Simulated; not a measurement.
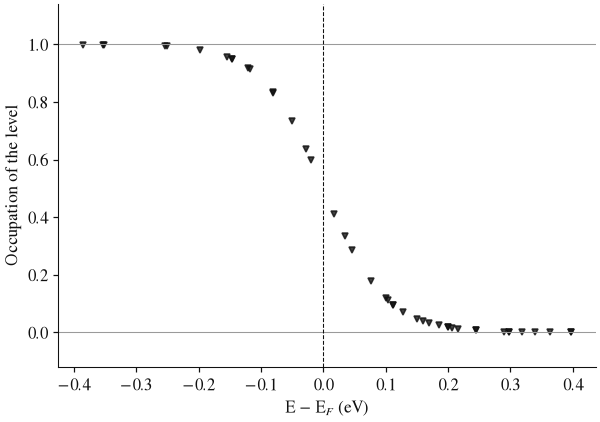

Occupations of the one-electron levels of the k mesh against their energy, from a run on AlCu, space group Pm-3m (No. 221), 2 atoms in the cell, with the program.

Question: Name the smearing function and its width.

Answer: Fermi-Dirac smearing with a width of 0.05 eV. The occupations stay between 0 and 1 and have long exponential tails; the slope at the Fermi level is 1/(4 × width).

Cost: the run behind this (2 atoms in its input) needed 14 s on one thread of Arm Neoverse V2. The host was shared with other jobs. The program was a development build.
